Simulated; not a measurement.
# SiH− (triplet): correlated methods under varied settings at distance Si1–H2 = 5.223 Å

What do other methods and options give for SiH− (triplet) at this geometry, and how long do they take?

Computed with an electronic-structure code, Gaussian basis. Level: the settings change from run to run.

13 further runs of the same task are left out: 1 for a known fault of the program, 8 that didn't finish, 4 set aside as unsound or not needed. Runs told in other sessions of the task aren't counted.

## 1. The system

The geometry derives from a PBE0/def2-TZVPD stationary point (not a proven minimum). One bond is set to the value named and the two fragments are kept rigid.

2 atoms, charge -1, spin multiplicity 3.

Atoms are counted from 1 here; the program's logs count them from 0.

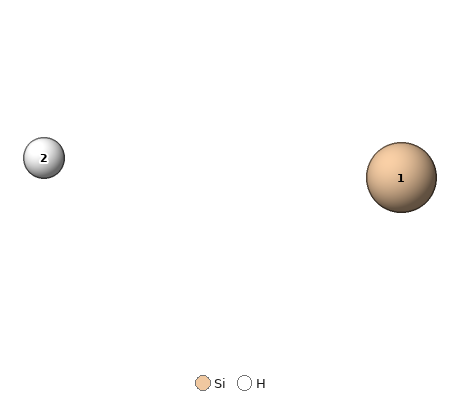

The structure; silicon light orange, hydrogen white; atoms are numbered from 1 in the order of the file.

## 2. CISD/aug-cc-pVDZ

in.yaml reads:

```yaml
crystal:
  periodic: [false, false, false]
  atoms:
    - {symbol: Si, position_ang: [0.000000, 0.000000, 0.000000]}
    - {symbol: H, position_ang: [0.000000, 0.000000, 5.223000]}
basis:
  gaussian: {orbitals: aug-cc-pVDZ}
total_charge: -1
magnetization: {spin_polarized: false, initial_magnetization: 2}
correlation: {active_space: {ras: {orbitals: [2, 2, 27], electrons: 6, max_holes: 2, max_particles: 2}, fixed_orbitals: true}}
accuracy: high
```

The run is started by

```bash
dft run in.yaml --threads 1 --pin off --events-out ev --progress --plain --max-ram 2393MiB
```

The program printed:

```text
Functional definition: HF
  name "HF"
  cite "Fock, Z. Phys. 61, 126 (1930) doi:10.1007/BF01340294"
  parent pbe
  exchange = exact_x
  correlation = 0
589 factors; integrals over basis functions are off by at most 3.1e-9 eV
mean field evaluation 1: about -7869.0960 eV, gradient 1.4e1 eV
mean field evaluation 2: about -7869.1141 eV, gradient 1.4e1 eV
mean field evaluation 4: about -7872.4944 eV, gradient 7.2e0 eV
mean field evaluation 8: about -7873.3303 eV, gradient 4.0e-1 eV
mean field evaluation 16: about -7873.3363 eV, gradient 6.9e-9 eV
mean field evaluation 32: about -7873.1775 eV, gradient 2.2e-2 eV
mean field evaluation 64: about -7873.1913 eV, gradient 1.7e-1 eV
mean field evaluation 96: about -7873.1763 eV, gradient 4.2e-1 eV
mean field evaluation 128: about -7873.1571 eV, gradient 3.7e-1 eV
mean field evaluation 160: about -7873.3363 eV, gradient 1.1e-7 eV
mean field -7873.33632233 eV, -289.3397731066 hartree, gradient 1.1e-8 eV, S^2 2.000000; 13 other end points of the search recorded, 0 dependent functions left out
reference -7873.33632233 eV, -289.3397731066 hartree; 9, 7 occupied and 27, 29 virtual orbitals, 589 factors
state -7876.15361410 eV, -289.4433066693 hartree
Total energy: -7876.15361410 eV, -289.4433066693 hartree
```

Run time: 1.5 s. Hardware: 1 thread of Arm Neoverse V1, shared host.

From the report: 7,600 determinants.

## 3. CCSDT/STO-3G

in.yaml reads:

```yaml
crystal:
  periodic: [false, false, false]
  atoms:
    - {symbol: Si, position_ang: [0.000000, 0.000000, 0.000000]}
    - {symbol: H, position_ang: [0.000000, 0.000000, 5.223000]}
basis:
  gaussian: {orbitals: STO-3G}
total_charge: -1
magnetization: {spin_polarized: true, initial_magnetization: 2}
hamiltonian: {xc: {name: PBE}}
correlation: {method: ccsdt, electrons: outside_noble_gas}
accuracy: high
scf: {lower_state_search: off}
output: {forces: true}
```

The command is unchanged.

The program printed, cut to the lines that bear on the results:

```text
Functional definition: PBE
  name "PBE"
  cite "Perdew, Burke & Ernzerhof, Phys. Rev. Lett. 77, 3865 (1996) doi:10.1103/PhysRevLett.77.3865"
  parent pbe
[...]
139 factors; integrals over basis functions are off by at most 2.5e-9 eV
[...]
mean field -7784.40049680 eV, -286.0714418012 hartree, gradient 2.3e-8 eV, S^2 2.532667; 0 other end points of the search recorded, 0 dependent functions left out
5 core orbitals not correlated: weight in the atoms' cores, before any rotation towards them, 1.000 or more for the frozen orbitals, at most 0.000 for the correlated occupied ones
reference -7772.93088220 eV, -285.6499412390 hartree; 4, 2 occupied and 1, 3 virtual orbitals, 139 factors
second order -0.09831353 eV of doubles, -0.14957350 eV of singles
cycle   1  -0.12021708 eV  change   -5.1e-2 eV  update   3.3e-2
[...]
cycle  56  -0.61239356 eV  change   1.7e-10 eV  update  1.3e-10
WARN: these amplitudes may be one of several solutions (largest doubles amplitude 0.00, level shift 18.35 eV)
[...]
Total energy: -7773.54327576 eV, -285.6724462873 hartree
Atom 0 at     0.000000     0.000000     0.000000 Å, force     0.000000    -0.000000     0.000178 eV/Å
Atom 1 at     0.000000     0.000000     5.223000 Å, force     0.000000     0.000000    -0.000178 eV/Å
Dipole moment:     0.000000    -0.000000     0.334015 e Å
Checks for a lower state left out: starts, cluster_reference, orbital_swaps, neighbouring_geometries, increment
```

Wall time 1.6 s (1 thread of Arm Neoverse V1, shared host).

From the report: ⟨S²⟩ of the determinant 2.533 (pure triplet: 2.00); correlation -0.6124 eV; T1 0.268; largest double amplitude 0.00. The determinant of CCSDT (⟨S²⟩ 2.53) is far from a pure spin state, so its energy mixes those of several spin states; high orders of coupled cluster remove much of that, low ones don't. The orbitals are Kohn-Sham ones, so correlation energy and T1 don't compare with those on Hartree-Fock orbitals. The report flags that the cluster equations may have other roots.

## 4. CCSD on UHF/def2-SVP

in.yaml reads:

```yaml
crystal:
  periodic: [false, false, false]
  atoms:
    - {symbol: Si, position_ang: [0.000000, 0.000000, 0.000000]}
    - {symbol: H, position_ang: [0.000000, 0.000000, 5.223000]}
basis:
  gaussian: {orbitals: def2-SVP}
total_charge: -1
magnetization: {spin_polarized: true, initial_magnetization: 2}
correlation: {method: ccsd, electrons: all, diis_vectors: 4}
scf: {lower_state_search: off}
```

Launched as before.

The program printed, cut to the lines that bear on the results:

```text
Functional definition: HF
  name "HF"
  cite "Fock, Z. Phys. 61, 126 (1930) doi:10.1007/BF01340294"
  parent pbe
[...]
218 factors; integrals over basis functions are off by at most 2.9e-5 eV
[...]
mean field -7871.35586637 eV, -289.2669926926 hartree, gradient 1.6e-6 eV, S^2 2.998449; 0 other end points of the search recorded, 0 dependent functions left out
reference -7871.35586637 eV, -289.2669926926 hartree; 9, 7 occupied and 14, 16 virtual orbitals, 218 factors
second order -1.60133052 eV of doubles, -0.00000000 eV of singles
cycle   1  -1.90148818 eV  change   -3.0e-1 eV  update   4.5e-2
[...]
cycle  16  -2.00275999 eV  change    1.5e-6 eV  update   1.3e-5
Total energy: -7873.35862636 eV, -289.3405927647 hartree
Checks for a lower state left out: stability, starts, cluster_reference, orbital_swaps, neighbouring_geometries, increment
```

It took 0.3 s on 1 thread of Arm Neoverse V1, shared host.

From the report: ⟨S²⟩ of the determinant 2.998 (pure triplet: 2.00); correlation -2.0028 eV; T1 0.007; largest double amplitude 0.06. The determinant of CCSD (⟨S²⟩ 3.00) is far from a pure spin state, so its energy mixes those of several spin states; that is harmless only where they are near-degenerate.

## 5. MP2 on UHF/aug-cc-pVDZ

in.yaml reads:

```yaml
crystal:
  periodic: [false, false, false]
  atoms:
    - {symbol: Si, position_ang: [0.000000, 0.000000, 0.000000]}
    - {symbol: H, position_ang: [0.000000, 0.000000, 5.223000]}
basis:
  gaussian: {orbitals: aug-cc-pVDZ}
total_charge: -1
magnetization: {spin_polarized: true, initial_magnetization: 2}
correlation: {method: mp2, electrons: outside_noble_gas}
scf: {lower_state_search: off}
```

The command is unchanged.

The program printed, cut to the lines that bear on the results:

```text
Functional definition: HF
  name "HF"
  cite "Fock, Z. Phys. 61, 126 (1930) doi:10.1007/BF01340294"
  parent pbe
[...]
363 factors; integrals over basis functions are off by at most 5.7e-4 eV
[...]
mean field -7873.94648981 eV, -289.3621963480 hartree, gradient 1.8e-6 eV, S^2 3.034522; 0 other end points of the search recorded, 0 dependent functions left out
5 core orbitals not correlated: weight in the atoms' cores, before any rotation towards them, 1.000 or more for the frozen orbitals, at most 0.000 for the correlated occupied ones
reference -7873.94648981 eV, -289.3621963480 hartree; 4, 2 occupied and 27, 29 virtual orbitals, 363 factors
second order -1.51455463 eV of doubles, -0.00000000 eV of singles
Total energy: -7875.46104444 eV, -289.4178552039 hartree
Checks for a lower state left out: stability, starts, cluster_reference, orbital_swaps, neighbouring_geometries, increment
```

Wall time 0.21 s (1 thread of Arm Neoverse V1, shared host).

From the report: ⟨S²⟩ of the determinant 3.035 (pure triplet: 2.00). The determinant of MP2 (⟨S²⟩ 3.03) is far from a pure spin state, so its energy mixes those of several spin states; that is harmless only where they are near-degenerate.

## 6. FCI/def2-SVP

in.yaml reads:

```yaml
crystal:
  periodic: [false, false, false]
  atoms:
    - {symbol: Si, position_ang: [0.000000, 0.000000, 0.000000]}
    - {symbol: H, position_ang: [0.000000, 0.000000, 5.223000]}
basis:
  gaussian: {orbitals: def2-SVP}
total_charge: -1
magnetization: {spin_polarized: false, initial_magnetization: 2}
correlation: {method: fci, electrons: valence}
accuracy: high
```

Same command.

The program printed, cut to the lines that bear on the results:

```text
Functional definition: HF
  name "HF"
  cite "Fock, Z. Phys. 61, 126 (1930) doi:10.1007/BF01340294"
  parent pbe
[...]
288 factors; integrals over basis functions are off by at most 4.0e-9 eV
[...]
mean field -7869.68972462 eV, -289.2057631127 hartree, gradient 2.0e-8 eV, S^2 2.000000; 16 other end points of the search recorded, 0 dependent functions left out
determinant -7869.68972462 eV, -289.2057631127 hartree, with singles and doubles -7871.94210871 eV, -289.2885367010 hartree
determinant -7869.49351836 eV, -289.1985526654 hartree, with singles and doubles -7871.80467913 eV, -289.2834862573 hartree
determinant -7869.27904876 eV, -289.1906710532 hartree, with singles and doubles -7871.54570402 eV, -289.2739690974 hartree
determinant -7869.26827328 eV, -289.1902750615 hartree, with singles and doubles -7871.49364844 eV, -289.2720560903 hartree
[...]
determinant -7869.68972462 eV, -289.2057631127 hartree, with singles and doubles -7871.90115342 eV, -289.2870316219 hartree
determinant -7869.49351836 eV, -289.1985526654 hartree, with singles and doubles -7871.81012054 eV, -289.2836862251 hartree
determinant -7869.27904876 eV, -289.1906710532 hartree, with singles and doubles -7871.67339840 eV, -289.2786617795 hartree
determinant -7869.26827328 eV, -289.1902750615 hartree, with singles and doubles -7871.50401327 eV, -289.2724369906 hartree
determinant -7869.26762451 eV, -289.1902512197 hartree, with singles and doubles -7871.50433369 eV, -289.2724487660 hartree
unrestricted determinant -7871.35586460 eV, -289.2669926274 hartree, S^2 2.9984
5 core orbitals not correlated: weight in the atoms' cores, before any rotation towards them, 1.000 or more for the frozen orbitals, at most 0.000 for the correlated occupied ones
reference -7869.68972462 eV, -289.2057631127 hartree; 4, 2 occupied and 14, 16 virtual orbitals, 288 factors
state -7873.21211121 eV, -289.3352084321 hartree
Total energy: -7873.21211121 eV, -289.3352084321 hartree
```

It took 1.8 s on 1 thread of Arm Neoverse V1, shared host.

From the report: 166,400 determinants, symmetry A2.

## 7. FCI/6-31G*

in.yaml reads:

```yaml
crystal:
  periodic: [false, false, false]
  atoms:
    - {symbol: Si, position_ang: [0.000000, 0.000000, 0.000000]}
    - {symbol: H, position_ang: [0.000000, 0.000000, 5.223000]}
basis:
  gaussian: {orbitals: "6-31G*"}
total_charge: -1
magnetization: {spin_polarized: false, initial_magnetization: 2}
correlation: {method: fci, electrons: outside_noble_gas}
scf: {lower_state_search: light}
```

Same command.

The program printed, cut to the lines that bear on the results:

```text
Functional definition: HF
  name "HF"
  cite "Fock, Z. Phys. 61, 126 (1930) doi:10.1007/BF01340294"
  parent pbe
[...]
295 factors; integrals over basis functions are off by at most 3.2e-8 eV
[...]
mean field -7871.72977464 eV, -289.2807335680 hartree, gradient 1.5e-10 eV, S^2 2.000000; 20 other end points of the search recorded, 0 dependent functions left out
[...]
determinant -7871.72977464 eV, -289.2807335680 hartree, with singles and doubles -7873.71409483 eV, -289.3536559900 hartree
determinant -7871.72512026 eV, -289.2805625227 hartree, with singles and doubles -7873.70933085 eV, -289.3534809170 hartree
determinant -7871.72416713 eV, -289.2805274957 hartree, with singles and doubles -7873.70811900 eV, -289.3534363820 hartree
determinant -7871.29476012 eV, -289.2647470793 hartree, with singles and doubles -7873.68107795 eV, -289.3524426421 hartree
determinant -7870.97139459 eV, -289.2528636150 hartree, with singles and doubles -7873.01796927 eV, -289.3280738473 hartree
determinant -7871.72977464 eV, -289.2807335680 hartree, with singles and doubles -7873.72727496 eV, -289.3541403509 hartree
determinant -7871.72512026 eV, -289.2805625227 hartree, with singles and doubles -7873.71891366 eV, -289.3538330786 hartree
determinant -7871.72416713 eV, -289.2805274957 hartree, with singles and doubles -7873.71757336 eV, -289.3537838233 hartree
unrestricted determinant -7873.70153515 eV, -289.3531944302 hartree, S^2 2.9994
5 core orbitals not correlated: weight in the atoms' cores, before any rotation towards them, 1.000 or more for the frozen orbitals, at most 0.000 for the correlated occupied ones
reference -7871.72977464 eV, -289.2807335680 hartree; 4, 2 occupied and 12, 14 virtual orbitals, 295 factors
state -7875.33692994 eV, -289.4132940801 hartree
Total energy: -7875.33692994 eV, -289.4132940801 hartree
```

Wall time 1.4 s (1 thread of Arm Neoverse V1, shared host).

From the report: 78,212 determinants, symmetry A2.

## 8. CCSDT(Q)/B on UHF/6-31G*

in.yaml reads:

```yaml
crystal:
  periodic: [false, false, false]
  atoms:
    - {symbol: Si, position_ang: [0.000000, 0.000000, 0.000000]}
    - {symbol: H, position_ang: [0.000000, 0.000000, 5.223000]}
basis:
  gaussian: {orbitals: "6-31G*", fitting: {mean_field: def2-universal-jkfit}}
total_charge: -1
magnetization: {spin_polarized: true, initial_magnetization: 2}
correlation: {method: ccsdt_q_b, electrons: outside_noble_gas, diis_vectors: 2}
```

Launched as before.

The program printed, cut to the lines that bear on the results:

```text
Functional definition: HF
  name "HF"
  cite "Fock, Z. Phys. 61, 126 (1930) doi:10.1007/BF01340294"
  parent pbe
[...]
146 factors; integrals over basis functions are off by at most 2.2e-1 eV
[...]
mean field -7873.70171820 eV, -289.3532011572 hartree, gradient 2.7e-6 eV, S^2 2.999446; 12 other end points of the search recorded, 0 dependent functions left out
determinant -7873.70171820 eV, -289.3532011572 hartree, with singles and doubles -7875.30157585 eV, -289.4119948414 hartree
determinant -7872.90642509 eV, -289.3239746745 hartree, with singles and doubles -7874.69817875 eV, -289.3898204069 hartree
determinant -7872.90162660 eV, -289.3237983332 hartree, with singles and doubles -7874.70027854 eV, -289.3898975729 hartree
determinant -7871.78297848 eV, -289.2826887731 hartree, with singles and doubles -7873.71625689 eV, -289.3537354442 hartree
determinant -7871.77722687 eV, -289.2824774054 hartree, with singles and doubles -7873.71061005 eV, -289.3535279266 hartree
determinant -7871.77625922 eV, -289.2824418447 hartree, with singles and doubles -7873.70938133 eV, -289.3534827719 hartree
5 core orbitals not correlated: weight in the atoms' cores, before any rotation towards them, 1.000 or more for the frozen orbitals, at most 0.000 for the correlated occupied ones
reference -7873.70171820 eV, -289.3532011572 hartree; 4, 2 occupied and 12, 14 virtual orbitals, 146 factors
second order -1.22949889 eV of doubles, -0.00000000 eV of singles
cycle   1  -1.50422435 eV  change   -2.7e-1 eV  update   4.6e-2
[...]
cycle 137  -1.63483835 eV  change   -2.7e-7 eV  update   6.1e-7
perturbative correction -0.00090912 eV, -0.0000334097 hartree
Total energy: -7875.33746568 eV, -289.4133137683 hartree
```

Wall time 3.2 s (1 thread of Arm Neoverse V1, shared host).

From the report: ⟨S²⟩ of the determinant 2.999 (pure triplet: 2.00); correlation -1.6357 eV; T1 0.009; largest double amplitude 0.07. The determinant of CCSDT(Q)/B (⟨S²⟩ 3.00) is far from a pure spin state, so its energy mixes those of several spin states; high orders of coupled cluster remove much of that, low ones don't.

## 9. CASSCF(4,6)/def2-TZVP

in.yaml reads:

```yaml
crystal:
  periodic: [false, false, false]
  atoms:
    - {symbol: Si, position_ang: [0.000000, 0.000000, 0.000000]}
    - {symbol: H, position_ang: [0.000000, 0.000000, 5.223000]}
basis:
  gaussian: {orbitals: def2-TZVP, point_charges: [{charge: 1.00, position_ang: [4.869, -0.270, -0.478]}]}
total_charge: -1
magnetization: {spin_polarized: false, initial_magnetization: 2}
correlation: {active_space: {window: {electrons: 4, orbitals: 6}, states: [{multiplicity: 3, weights: [1, 1]}, {multiplicity: 5, weights: [1]}]}}
output: {forces: true}
```

Same command.

The program printed, cut to the lines that bear on the results:

```text
Functional definition: HF
  name "HF"
  cite "Fock, Z. Phys. 61, 126 (1930) doi:10.1007/BF01340294"
  parent pbe
[...]
413 factors; integrals over basis functions are off by at most 1.1e-7 eV
[...]
mean field -7875.69917619 eV, -289.4266063844 hartree, gradient 9.8e-10 eV, S^2 2.000000; 16 other end points of the search recorded, 0 dependent functions left out
reference -7875.69917619 eV, -289.4266063844 hartree; 9, 7 occupied and 34, 36 virtual orbitals, 413 factors
state -7877.42651662 eV, -289.4900849742 hartree
state -7876.23460796 eV, -289.4462831391 hartree
state -7877.42039678 eV, -289.4898600742 hartree
[...]
Total energy: -7877.02717378 eV, -289.4754093958 hartree
Atom 0 at     0.000000     0.000000     0.000000 Å, force     0.694836    -0.038534    -0.066319 eV/Å
Atom 1 at     0.000000     0.000000     5.223000 Å, force     0.000197    -0.000008    -0.002126 eV/Å
Dipole moment:    -0.234450     0.012999     0.363734 e Å
```

It took 4.6 s on 1 thread of Arm Neoverse V1, shared host.

From the report: 225 determinants; active occupations (of the averaged states) 1.22, 1.00, 0.99, 0.76, 0.01, 0.01.

## 10. CCSDT(Q) on UHF/6-31++G**

in.yaml reads:

```yaml
crystal:
  periodic: [false, false, false]
  atoms:
    - {symbol: Si, position_ang: [0.000000, 0.000000, 0.000000]}
    - {symbol: H, position_ang: [0.000000, 0.000000, 5.223000]}
basis:
  gaussian: {orbitals: "6-31++G**"}
total_charge: -1
magnetization: {spin_polarized: true, initial_magnetization: 2}
correlation: {method: ccsdt_q, electrons: outside_noble_gas}
```

Same command.

The program printed, cut to the lines that bear on the results:

```text
Functional definition: HF
  name "HF"
  cite "Fock, Z. Phys. 61, 126 (1930) doi:10.1007/BF01340294"
  parent pbe
[...]
387 factors; integrals over basis functions are off by at most 2.1e-7 eV
[...]
mean field -7873.98958059 eV, -289.3637799049 hartree, gradient 2.1e-6 eV, S^2 2.996052; 17 other end points of the search recorded, 0 dependent functions left out
determinant -7873.98958059 eV, -289.3637799049 hartree, with singles and doubles -7875.67603181 eV, -289.4257558440 hartree
determinant -7873.28382340 eV, -289.3378438067 hartree, with singles and doubles -7875.15005714 eV, -289.4064266316 hartree
determinant -7873.26385382 eV, -289.3371099381 hartree, with singles and doubles -7875.11590191 eV, -289.4051714500 hartree
determinant -7872.92516025 eV, -289.3246631787 hartree, with singles and doubles -7875.22860461 eV, -289.4093131976 hartree
[...]
determinant -7873.98958059 eV, -289.3637799049 hartree, with singles and doubles -7875.68349917 eV, -289.4260302646 hartree
determinant -7873.28382340 eV, -289.3378438067 hartree, with singles and doubles -7875.20189361 eV, -289.4083315866 hartree
determinant -7872.92516025 eV, -289.3246631787 hartree, with singles and doubles -7875.54740353 eV, -289.4210288420 hartree
5 core orbitals not correlated: weight in the atoms' cores, before any rotation towards them, 1.000 or more for the frozen orbitals, at most 0.000 for the correlated occupied ones
reference -7873.98958059 eV, -289.3637799049 hartree; 4, 2 occupied and 20, 22 virtual orbitals, 387 factors
second order -1.29506123 eV of doubles, -0.00000000 eV of singles
cycle   1  -1.57928723 eV  change   -2.8e-1 eV  update   5.1e-2
[...]
cycle   2  -1.75873295 eV  change    2.2e-9 eV  update   2.0e-7
perturbative correction -0.00460512 eV, -0.0001692349 hartree
Total energy: -7875.75291865 eV, -289.4285813835 hartree
```

Wall time 12 s (1 thread of Arm Neoverse V1, shared host).

From the report: ⟨S²⟩ of the determinant 2.996 (pure triplet: 2.00); correlation -1.7633 eV; T1 0.051; largest double amplitude 0.10. The determinant of CCSDT(Q) (⟨S²⟩ 3.00) is far from a pure spin state, so its energy mixes those of several spin states; high orders of coupled cluster remove much of that, low ones don't.

## 11. All runs side by side

Where basis and cores are those of an earlier FCI/aug-cc-pVDZ run (-7876.8162 eV), and the records show the same count of frozen orbitals and kind of state, the miss against it is given; a blank cell means that this couldn't be shown. † marks a result that the program doubts.

| level | correlated | functions | energy (eV) | from FCI (meV) | time |
| --- | --- | --- | --- | --- | --- |
| CISD/aug-cc-pVDZ | outside noble gas | 36 | -7876.1536 | 662.6 | 1.5 s |
| CCSDT/STO-3G (on PBE orbitals) † | outside noble gas | 10 | -7773.5433 |  | 1.6 s |
| CCSD on UHF/def2-SVP | all | 23 | -7873.3586 |  | 0.3 s |
| MP2 on UHF/aug-cc-pVDZ | outside noble gas | 36 | -7875.4610 | 1355.1 | 0.21 s |
| FCI/def2-SVP | valence | 23 | -7873.2121 |  | 1.8 s |
| FCI/6-31G* | outside noble gas | 21 | -7875.3369 |  | 1.4 s |
| CCSDT(Q)/B on UHF/6-31G* | outside noble gas | 21 | -7875.3375 |  | 3.2 s |
| CASSCF(4,6)/def2-TZVP (mean of several states, beside a point charge) |  | 43 | -7877.0272 |  | 4.6 s |
| CCSDT(Q) on UHF/6-31++G** | outside noble gas | 29 | -7875.7529 |  | 12 s |

## 12. Summary of results

```
quantity                            value
    runs                                9
quickest   MP2 on UHF/aug-cc-pVDZ, 0.21 s
 slowest  CCSDT(Q) on UHF/6-31++G**, 12 s
```

What this shows: Total energies in different bases, with other cores or another treatment of relativity can't be set against each other. CCSDT(Q) on UHF/6-31++G** took 57 times as long as MP2 on UHF/aug-cc-pVDZ; the jobs differ in more than the method. Among the correlated runs with a miss given, it spans +663 to +1355 meV.
